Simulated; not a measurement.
Single-point calculation, with input and output: Tl

Tl (P6₃/mmc, 4 atoms in the cell), computed with DFT, PBE, plane waves, PAW, no spin polarisation.

The structure was made by swapping elements on the sites of another compound; it need not be a known phase.

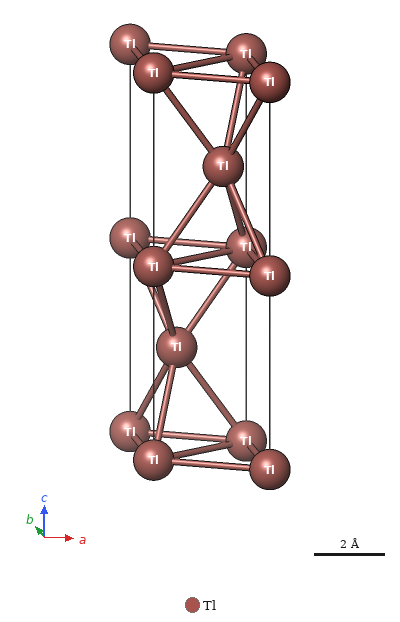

Figure 1. The input geometry (ball-and-stick view of the cell of the calculation, seen slightly off an axis). Near neighbours in the crystal (not all of them lie inside the picture): Tl has 12 Tl at 3.53 to 3.54 Å.

Input file:
```yaml
crystal:
  lattice:
    - [3.540081253, 0.0, 0.0]
    - [-1.7700406265, 3.0658002966, 0.0]
    - [0.0, 0.0, 11.4892255884]
  atoms:
    - { symbol: Tl, position: [0.0, 0.0, 0.0] }
    - { symbol: Tl, position: [0.0, 0.0, 0.5] }
    - { symbol: Tl, position: [0.3333333333, 0.6666666667, 0.25] }
    - { symbol: Tl, position: [0.6666666667, 0.3333333333, 0.75] }
basis:
  ecutwfc: 420
kpoints:
  mp_grid: { grid: [12, 12, 4] }
hamiltonian:
  xc: pbe
scf:
  occupations: { method: tetrahedron }
output:
  forces: true
  eigenvalues: true
  stress: true
```

Launched with:
```bash
dft run input.yaml --threads 1 --pin off --max-ram 2560MiB --backend cpu --events-out ev --progress --plain --runs-dir out
```

The program's output:
```
Warning: output.forces, output.stress, relax.cell or npt_langevin: where a Kohn–Sham band that disperses or a degenerate level is filled in part under the method tetrahedron, the forces or the stress that this run publishes need not agree with its energy (scf.occupations.method in the input reference, under Limitations); prefer a smearing scheme for the forces or the stress
Engine: dft, aarch64-unknown-linux-gnu
Pseudopotentials: kind: paw
Pseudopotential: Tl, paw, valence charge 13, recommended cutoff 420 eV (normal), Tl.paw
Functional definition: PBE
  parameter kappa = 0.804
  parameter beta = 0.06672455060314922
  exchange = pbe_x(kappa = kappa, mu = beta*pi^2/3)
  correlation = pbe_c(beta = beta)
Crystal: 4 atoms, lattice volume = 124.695 Å³
Basis set: ecut = 420 eV, 2421 PW (Γ), exchange–correlation on 48×48×160 points (8 copies of the dense FFT grid, shifted against one another)
Bands: 32, of which v1, the nominal top of the filled ones, is band 26 counted from 1 (25 counted from 0)
Symmetry: 24 space group operations
Space group: P63/mmc (ITA 194), of the structure as read, at distance tolerance 5.0e-5 Å
k-points: 57 of 576
Non-local potential: Tl, projectors of the file, l = 0: 2, l = 1: 2, l = 2: 2, l = 3: 1
PAW form: soft (Blöchl's): semilocal exchange-correlation on the pseudo side does not see the compensation charge
PAW one-centre angular grid: Tl, 590 points (default); XC on 64 Gauss nodes
Initial density: superposition of atomic densities (neutral atoms: chi_scale 0, normalization atom), corrected by the library's trained network
Initial wavefunctions: pseudopotential atomic-orbital guess
Functional: x = pbe(κ = 0.804, μ = 0.2195149727645171), c = pbe(β = 0.06672455060314922)
SCF iter   1: F=—  HF=-45776.537153 eV  |F-HF|=—  |Δ(HF+E_count)|=         —  Δρ=8.79e-4  dr2=2.28e-3  ethr=1.77e-3  ⟨swp⟩=6.8  Hψ=7765  notcnv=0
preconditioner: auto → Kerker (q_TF=auto, 2.358 Å⁻¹)  [metal: no gap  n_scr=38 (ndim 8)  ℏωp=24.0 eV  f_vac=0.000]
SCF iter   2: F=—  HF=-45776.533365 eV  |F-HF|=—  |Δ(HF+E_count)|=   3.79e-3  Δρ=5.83e-4  dr2=1.16e-3  ethr=4.38e-6  ⟨swp⟩=2.2  Hψ=4054  notcnv=0  defer=47
SCF iter   3: F=—  HF=-45776.533338 eV  |F-HF|=—  |Δ(HF+E_count)|=   2.72e-5  Δρ=1.89e-4  dr2=1.36e-4  ethr=2.23e-6  ⟨swp⟩=2.0  Hψ=2194  notcnv=0  defer=49
SCF iter   4: F=—  HF=-45776.533353 eV  |F-HF|=—  |Δ(HF+E_count)|=   1.56e-5  Δρ=7.75e-5  dr2=5.38e-6  ethr=2.61e-7  ⟨swp⟩=2.2  Hψ=2334  notcnv=0  defer=49
SCF iter   5: F=—  HF=-45776.533343 eV  |F-HF|=—  |Δ(HF+E_count)|=   1.04e-5  Δρ=1.21e-5  dr2=3.40e-7  ethr=1.03e-8  ⟨swp⟩=3.1  Hψ=3437  notcnv=0  defer=49
SCF iter   6: F=-45776.533343 eV  HF=-45776.533343 eV  |F-HF|=1.17e-8  |Δ(HF+E_count)|=   3.58e-7  Δρ=5.57e-6  dr2=4.47e-8  ethr=1.92e-10  ⟨swp⟩=4.9  Hψ=6059  notcnv=0
SCF 1 converged in 6 iterations: F = -45776.533343 eV  dr2 = 4.47e-8
  greatest PAW one-centre occupation: 0.963 electrons in one spin orbital (limit 2), on the Tl atom at site 0 (counted from 0), in its partial waves of l = 2
SCF converged after 6 iterations
Stability not checked: this state was not tested for a lower state beside it, because cold or Methfessel-Paxton smearing, or corrected tetrahedra, fill the levels in a way that the test cannot read (fill_not_monotonic; see scf.lower_state_search)
Free energy (F): -45776.533343 eV
Harris-Foulkes:  -45776.533343 eV  (|F-HF|=1.17e-8)
Internal energy: -45776.531970 eV  (E = F + TS)
E sigma→0 (E₀):  -45776.533343 eV
Entropy (-TS):   -0.001374 eV (-0.343 meV/atom)
Fermi energy:    9.215430 eV
--- Per-component energies (eV) ---
  E_band       = -25.042305
  E_kinetic    = 1332.465750
  E_local      = -3697.221083  (includes V_loc(G=0)·N_el)
  E_nonlocal   = 1268.521219
  E_hartree    = 1364.396135
  E_xc         = -921.919271
  E_vxc        = -567.137324  (∫ρ·V_xc dr)
  E_paw        = -40656.275819  (= ΣΔE_a)
  E_vpaw       = -1090.450091  (= ΣTr[D̂ρ^β])
  E_aug_tail   = 0.000131  (compensation charges beyond the density's cutoff)
  E_ewald      = -4466.499033
  E_smearing   = -0.001374  (= −TS)
  E_closure    = 0.000000  (closes the sum)
  Σ components = -45776.533343   (vs F -45776.533343, Δ=0.00e0)
--- Forces (eV/Å), atoms counted from 1 ---
  atom   1  Tl     0.00000000     0.00000000     0.00000000
  atom   2  Tl     0.00000000     0.00000000     0.00000000
  atom   3  Tl    -0.00000000     0.00000000    -0.00000000
  atom   4  Tl     0.00000000    -0.00000000     0.00000000
  max |Σ_I F_I| component: 5.78e-19 eV/Å
--- Stress (GPa, compression-positive) ---
        0.150042       0.000000       0.000000
        0.000000       0.150042       0.000000
        0.000000       0.000000      -0.293663
  P = ⅓ Tr σ = 0.0021 GPa (0.021 kbar)
--- Band table (eV; the first three rows and the last of 57) ---
  k-point 0: bands = ["-2.4231", "-2.3431", "-2.3214", "-2.2934", "-2.2934", "-2.2759", "-2.2716", "-2.2716", "-2.2369", "-2.2369", "-2.2170", "-2.2170", "-2.1095", "-2.1095", "-2.0052", "-2.0052", "-1.9799", "-1.9799", "-1.8695", "-1.8695", "-0.2471", "1.0225", "1.0441", "3.9561", "6.6843", "12.1027", "12.1156", "16.8149", "16.8149", "17.6840", "17.6840", "17.6956"]
  k-point 1: bands = ["-2.4156", "-2.3662", "-2.3029", "-2.2866", "-2.2866", "-2.2778", "-2.2673", "-2.2673", "-2.2442", "-2.2442", "-2.2271", "-2.2271", "-2.0963", "-2.0963", "-2.0339", "-2.0339", "-1.9476", "-1.9476", "-1.8798", "-1.8798", "-0.1692", "0.4679", "1.7539", "3.4737", "7.3248", "10.3017", "14.0446", "16.8776", "16.8776", "17.3411", "17.3411", "17.9458"]
  k-point 2: bands = ["-2.3951", "-2.3951", "-2.2858", "-2.2858", "-2.2706", "-2.2706", "-2.2706", "-2.2706", "-2.2449", "-2.2449", "-2.2449", "-2.2449", "-2.0677", "-2.0677", "-2.0677", "-2.0677", "-1.9082", "-1.9082", "-1.9082", "-1.9082", "0.0673", "0.0673", "2.6005", "2.6005", "8.6710", "8.6710", "16.0486", "16.0486", "17.0594", "17.0594", "17.0594", "17.0594"]
  k-point 56: bands = ["-2.4211", "-2.4211", "-2.3204", "-2.3204", "-2.2082", "-2.2082", "-2.2026", "-2.2026", "-2.1349", "-2.1349", "-2.1138", "-2.1138", "-2.0468", "-2.0468", "-2.0192", "-2.0192", "-1.8985", "-1.8985", "-1.8637", "-1.8637", "4.8268", "4.8268", "4.8568", "4.8568", "8.2845", "8.2845", "9.3412", "9.3412", "10.0765", "10.0765", "10.2888", "10.2888"]
```

Summary:

| quantity | value |
| --- | --- |
| outcome | converged |
| space group (tolerance 0.01 Å) | P6₃/mmc (194) |
| electrons treated | 52 |
| free energy | −45776.5333 eV |
| Fermi energy | 9.215 eV |
| gap on the k-point mesh | none (metallic) |
| pressure | 0.00 GPa |
| largest force (length of the vector) | under 0.001 eV/Å |
| hardware | 1 thread of Arm Neoverse V1, 24 GiB of memory available, shared host |
| wall time | 10 s |
| peak memory | 0.43 GiB |

Remarks:

Settings chosen away from the usual ones: scf.occupations.width removed; scf.occupations.method set to tetrahedron (from gaussian). The program warns: forces and stress from tetrahedron occupations may miss the slope of the energy. Spin–orbit coupling is left out, which matters for Tl.
